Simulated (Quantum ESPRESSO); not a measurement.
# Monolayer T-MgI2, strain +1 %: surface electronic structure, part 2 of 3

Aim: the bands that angle-resolved photoemission would see on monolayer T-MgI2, strain +1 %, and the vacuum level. Spin–orbit coupling is left out of the bands unless a step names it.

Quantum ESPRESSO 7.5; DFT, PBEsol, plane waves, ultrasoft GBRV pseudopotentials, scalar-relativistic.

So far, gap on the k-mesh (eV): step 2 (relaxation) 3.67.

### 3. Self-consistent run

The self-consistent run comes first.

scf.in

```
&control
  calculation = 'scf'
  prefix = 'pes'
  outdir = './tmp'
  pseudo_dir = './pp'
  tprnfor = .true.
/
&system
  ibrav = 0
  nat = 3
  ntyp = 2
  ecutwfc = 40.0
  ecutrho = 200.0
  occupations = 'smearing'
  nbnd = 20
  smearing = 'fd'
  degauss = 0.00147
/
&electrons
  conv_thr = 1.8e-08
  mixing_beta = 0.3
  electron_maxstep = 120
  mixing_mode = 'local-TF'
/
ATOMIC_SPECIES
I 126.9045 i_pbesol_v1.uspp.F.UPF
Mg 24.3050 mg_pbesol_v1.4.uspp.F.UPF
CELL_PARAMETERS angstrom
 4.181400080 0.000000000 0.000000000
 -2.090700040 3.621197000 0.000000000
 0.000000000 0.000000000 18.439999430
ATOMIC_POSITIONS crystal
I 0.333333330 0.666666670 0.588912360
Mg 0.000000000 0.000000000 0.500000000
I 0.666666670 0.333333330 0.411087640
K_POINTS automatic
6 6 1 0 0 0
```

Started as:

```bash
$ OMP_NUM_THREADS=1 mpirun -n 8 pw.x -nk 4 -in scf.in > scf.out
```

What it wrote:

```text
[banner, memory and clock lines left out]
Program PWSCF v.7.5 starts

          URL

     Message from routine setup:
     using ibrav=0 with symmetry is DISCOURAGED, use correct ibrav instead

     bravais-lattice index     =            0
     lattice parameter (alat)  =       7.9017  a.u.
     unit-cell volume          =    1884.2190 (a.u.)^3
     number of atoms/cell      =            3
     number of atomic types    =            2
     number of electrons       =        24.00
     number of Kohn-Sham states=           20
     kinetic-energy cutoff     =      40.0000  Ry
     charge density cutoff     =     200.0000  Ry
     scf convergence threshold =      1.8E-08
     mixing beta               =       0.3000
     number of iterations used =            8  local-TF  mixing
     Exchange-correlation= SLA  PW   PSX  PSC
                           (   1   4  10   8   0   0   0)

     celldm(1)=   7.901701  celldm(2)=   0.000000  celldm(3)=   0.000000
     celldm(4)=   0.000000  celldm(5)=   0.000000  celldm(6)=   0.000000

     crystal axes: (cart. coord. in units of alat)
               a(1) = (   1.000000   0.000000   0.000000 )
               a(2) = (  -0.500000   0.866025   0.000000 )
               a(3) = (   0.000000   0.000000   4.410006 )

     reciprocal axes: (cart. coord. in units 2 pi/alat)
               b(1) = (  1.000000  0.577351 -0.000000 )
               b(2) = (  0.000000  1.154701  0.000000 )
               b(3) = (  0.000000 -0.000000  0.226757 )

     PseudoPot. # 1 for I  read from file:
     ./pp/i_pbesol_v1.uspp.F.UPF
     Pseudo is Ultrasoft + core correction, Zval =  7.0
     Generated by new atomic code, or converted to UPF format
     Using radial grid of  893 points,  6 beta functions with:
                l(1) =   0
                l(2) =   0
                l(3) =   1
                l(4) =   1
                l(5) =   2
                l(6) =   2
     Q(r) pseudized with  8 coefficients,  rinner =    1.500   1.500   1.500
                                                       1.500   1.500

     PseudoPot. # 2 for Mg read from file:
     ./pp/mg_pbesol_v1.4.uspp.F.UPF
     Pseudo is Ultrasoft, Zval = 10.0
     Generated by new atomic code, or converted to UPF format
     Using radial grid of  821 points,  7 beta functions with:
                l(1) =   0
                l(2) =   0
                l(3) =   0
                l(4) =   1
                l(5) =   1
                l(6) =   2
                l(7) =   2
     Q(r) pseudized with  8 coefficients,  rinner =    1.200   1.200   1.200
                                                       1.200   1.200

     atomic species   valence    mass     pseudopotential
     I                 7.00   126.90450     I ( 1.00)
     Mg               10.00    24.30500     Mg( 1.00)

     12 Sym. Ops., with inversion, found

   Cartesian axes

     site n.     atom                  positions (alat units)
         1        I      tau(   1) = (  -0.0000000   0.5773500   2.5971070  )
         2        Mg     tau(   2) = (   0.0000000   0.0000000   2.2050030  )
         3        I      tau(   3) = (   0.5000000   0.2886750   1.8128990  )

     number of k points=     7  Fermi-Dirac smearing, width (Ry)=  0.0015
                       cart. coord. in units 2pi/alat
        k(    1) = (   0.0000000   0.0000000   0.0000000), wk =   0.0555556
        k(    2) = (   0.0000000   0.1924502   0.0000000), wk =   0.3333333
        k(    3) = (   0.0000000   0.3849004   0.0000000), wk =   0.3333333
        k(    4) = (   0.0000000  -0.5773505   0.0000000), wk =   0.1666667
        k(    5) = (   0.1666667   0.2886753   0.0000000), wk =   0.3333333
        k(    6) = (   0.1666667   0.4811254   0.0000000), wk =   0.6666667
        k(    7) = (   0.3333333   0.5773505   0.0000000), wk =   0.1111111

     Dense  grid:    89947 G-vectors     FFT dimensions: (  36,  36, 160)

     Smooth grid:    64389 G-vectors     FFT dimensions: (  32,  32, 144)

     Check: negative core charge=   -0.000002

     Initial potential from superposition of free atoms

     starting charge      23.6996, renormalised to      24.0000

     negative rho (up, down):  4.462E-04 0.000E+00
     Starting wfcs are   13 randomized atomic wfcs +    7 random wfcs

     per-process dynamical memory:    37.2 Mb

     Self-consistent Calculation

     iteration #  1     ecut=    40.00 Ry     beta= 0.30
     Davidson diagonalization with overlap
     ethr =  1.00E-02,  avg # of iterations =  8.6

     Threshold (ethr) on eigenvalues was too large:
     Diagonalizing with lowered threshold

     Davidson diagonalization with overlap
     ethr =  2.77E-04,  avg # of iterations =  3.3

     negative rho (up, down):  1.581E-04 0.000E+00

     total energy              =    -255.62942779 Ry
     estimated scf accuracy    <       0.06661487 Ry

     iteration #  2     ecut=    40.00 Ry     beta= 0.30
     Davidson diagonalization with overlap
     ethr =  2.78E-04,  avg # of iterations =  1.0

     negative rho (up, down):  8.982E-07 0.000E+00

     total energy              =    -255.60006139 Ry
     estimated scf accuracy    <       0.04648389 Ry

     iteration #  3     ecut=    40.00 Ry     beta= 0.30
     Davidson diagonalization with overlap
     ethr =  1.94E-04,  avg # of iterations =  2.0

     negative rho (up, down):  4.915E-08 0.000E+00

     total energy              =    -255.60606682 Ry
     estimated scf accuracy    <       0.00332132 Ry

     iteration #  4     ecut=    40.00 Ry     beta= 0.30
     Davidson diagonalization with overlap
     ethr =  1.38E-05,  avg # of iterations =  5.4

     negative rho (up, down):  5.104E-08 0.000E+00

     total energy              =    -255.60628818 Ry
     estimated scf accuracy    <       0.00035551 Ry

     iteration #  5     ecut=    40.00 Ry     beta= 0.30
     Davidson diagonalization with overlap
     ethr =  1.48E-06,  avg # of iterations =  3.4

     negative rho (up, down):  1.025E-05 0.000E+00

     total energy              =    -255.60630206 Ry
     estimated scf accuracy    <       0.00007794 Ry

     iteration #  6     ecut=    40.00 Ry     beta= 0.30
     Davidson diagonalization with overlap
     ethr =  3.25E-07,  avg # of iterations =  2.6

     negative rho (up, down):  8.789E-06 0.000E+00

     total energy              =    -255.60631889 Ry
     estimated scf accuracy    <       0.00000766 Ry

     iteration #  7     ecut=    40.00 Ry     beta= 0.30
     Davidson diagonalization with overlap
     ethr =  3.19E-08,  avg # of iterations =  2.9

     negative rho (up, down):  8.350E-05 0.000E+00

     total energy              =    -255.60631979 Ry
     estimated scf accuracy    <       0.00000135 Ry

     iteration #  8     ecut=    40.00 Ry     beta= 0.30
     Davidson diagonalization with overlap
     ethr =  5.63E-09,  avg # of iterations =  2.9

     negative rho (up, down):  9.378E-05 0.000E+00

     total energy              =    -255.60632010 Ry
     estimated scf accuracy    <       0.00000012 Ry

     iteration #  9     ecut=    40.00 Ry     beta= 0.30
     Davidson diagonalization with overlap
     ethr =  5.18E-10,  avg # of iterations =  3.1

     negative rho (up, down):  9.732E-05 0.000E+00

     total energy              =    -255.60632015 Ry
     estimated scf accuracy    <       0.00000003 Ry

     iteration # 10     ecut=    40.00 Ry     beta= 0.30
     Davidson diagonalization with overlap
     ethr =  1.33E-10,  avg # of iterations =  2.0

     negative rho (up, down):  8.006E-05 0.000E+00

     End of self-consistent calculation

          k = 0.0000 0.0000 0.0000 (  7973 PWs)   bands (ev):

   -77.7283 -44.6825 -44.6809 -44.6809 -14.8745 -14.3074  -5.9352  -3.5507
    -3.3175  -3.3175  -3.0139  -3.0139   1.0268   1.7872   2.8448   3.0860
     3.6536   3.6536   3.8335   5.0630

          k = 0.0000 0.1925 0.0000 (  8016 PWs)   bands (ev):

   -77.7283 -44.6825 -44.6811 -44.6809 -14.7418 -14.2327  -5.8403  -4.3485
    -3.7679  -3.6120  -3.4163  -3.0857   1.6936   2.4195   3.0516   3.1650
     3.5307   4.1186   4.1589   4.6041

          k = 0.0000 0.3849 0.0000 (  8044 PWs)   bands (ev):

   -77.7282 -44.6824 -44.6816 -44.6810 -14.4303 -14.0941  -6.0615  -5.4813
    -4.4345  -4.0341  -3.4787  -3.3126   1.0722   2.4794   3.0690   3.9785
     4.0345   4.5276   4.7340   5.0701

          k = 0.0000-0.5774 0.0000 (  8074 PWs)   bands (ev):

   -77.7282 -44.6823 -44.6818 -44.6811 -14.2191 -14.0587  -6.4957  -5.8476
    -4.2962  -4.2077  -3.6321  -3.4305   0.6512   2.4526   2.7252   3.7407
     4.4974   5.4129   5.4809   5.8181

          k = 0.1667 0.2887 0.0000 (  8032 PWs)   bands (ev):

   -77.7283 -44.6824 -44.6814 -44.6810 -14.5179 -14.1246  -5.8588  -5.0755
    -4.6497  -3.7810  -3.6802  -3.3380   1.8201   3.0515   3.1806   3.6045
     4.0369   4.2027   4.4224   4.5925

          k = 0.1667 0.4811 0.0000 (  8071 PWs)   bands (ev):

   -77.7282 -44.6823 -44.6817 -44.6812 -14.2338 -14.0466  -6.2581  -5.6367
    -4.8218  -4.3505  -3.8185  -3.4756   1.3647   3.1261   3.4627   3.7174
     4.2892   4.8872   5.5039   5.6964

          k = 0.3333 0.5774 0.0000 (  8094 PWs)   bands (ev):

   -77.7282 -44.6823 -44.6815 -44.6815 -14.0771 -14.0771  -6.1362  -5.4384
    -5.4384  -4.8727  -3.6835  -3.6835   1.5544   3.5884   3.5884   4.8780
     5.2145   5.3255   5.3255   5.5706

     the Fermi energy is    -1.8519 ev

!    total energy              =    -255.60632016 Ry
     estimated scf accuracy    <          5.4E-09 Ry
     smearing contrib. (-TS)   =       0.00000000 Ry
     internal energy E=F+TS    =    -255.60632016 Ry

     The total energy is F=E-TS. E is the sum of the following terms:
     one-electron contribution =    -538.55767801 Ry
     hartree contribution      =     267.72765107 Ry
     xc contribution           =    -112.43516607 Ry
     ewald contribution        =     127.65887284 Ry

     convergence has been achieved in  10 iterations

     negative rho (up, down):  8.006E-05 0.000E+00

     Forces acting on atoms (cartesian axes, Ry/au):

     atom    1 type  1   force =     0.00000000    0.00000000    0.00189118
     atom    2 type  2   force =     0.00000000   -0.00000000    0.00000000
     atom    3 type  1   force =     0.00000000   -0.00000000   -0.00189118

     Total force =     0.002675     Total SCF correction =     0.000125

     XML data file, charge density, pseudopotentials, collected wavefunctions

                                        0.00s GPU  (      93 calls)
```

Wall time 6.7 s (8 MPI ranks of Arm Neoverse V1, shared host); 53 s of CPU time.

This step gave:

- free energy: -3477.7012 eV

### 4. Planar potential and vacuum level

pp.x writes the bare plus Hartree potential and average.x takes its planar mean, whose flat part in the vacuum is the vacuum level.

pp.in

```
&inputpp
  prefix = 'pes'
  outdir = './tmp'
  filplot = 'v.dat'
  plot_num = 11
/
```

average.in

```
1
v.dat
1.0
400
3
3.779
```

Started as:

```bash
$ OMP_NUM_THREADS=1 pp.x -in pp.in > pp.out
$ OMP_NUM_THREADS=1 average.x < average.in > average.out
```

What it wrote:

```text
[banner, memory and clock lines left out]
Program POST-PROC v.7.5 starts

          URL

     ./tmp/pes.save/

     IMPORTANT: XC functional enforced from input :
     Exchange-correlation= PBESOL
                           (   1   4  10   8   0   0   0)
     Any further DFT definition will be discarded
     Please, verify this is what you really want

     G-vector sticks info

     Check: negative core charge=   -0.000002

     negative rho (up, down):  8.006E-05 0.000E+00

     Calling punch_plot, plot_num =  11
     Writing data to file  v.dat
     Message from routine chdens:
     namelist plot not found or invalid, exiting
```

Wall time 2.3 s (1 MPI rank).

Numbers from this step:

```yaml
ionisation_potential_upper_face: 6.503 eV
upper_vacuum_level_less_the_lowest_empty_level_kohn_sham_affinity: 2.838 eV
ionisation_potential_lower_face: 6.503 eV
```

From the valence-band maximum. The planar mean, electrostatic potential by z:

```tsv
z (Å)	planar mean, electrostatic potential (eV)
0	6.50
1	6.50
2	6.50
3	6.50
4	6.50
5	6.48
6	6.02
7	-2.80
8	-7.06
9	-3.01
10	-1.17
11	-9.76
12	4.72
13	6.41
14	6.50
15	6.50
16	6.50
17	6.50
18	6.50
```

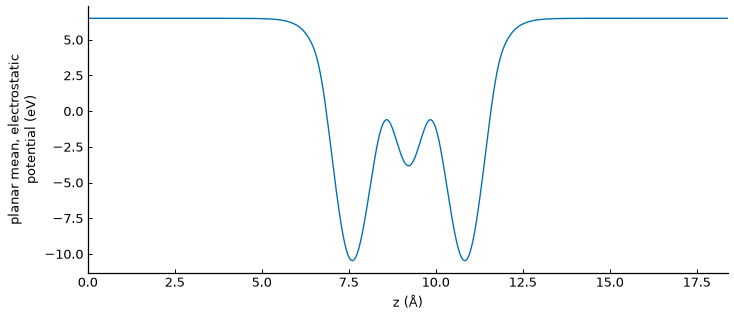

Planar mean, electrostatic potential, plotted against z.

(Part 2 of 3 ends here.)

[Logs are printed without paths, hosts, clocks, repeated set-up lines and the standing remarks that a program may print on its own settings, such as how far it seeks lower states.]

[Hosts, paths, dates, database ids (printed as entryN), source tags and the programs' standing remarks are cut or masked in the printed files.]

[Maps of the electrostatic potential energy from the unnamed code leave out the sawtooth potential of an applied field or a dipole correction, so their vacuum need not be flat; work functions include it.]
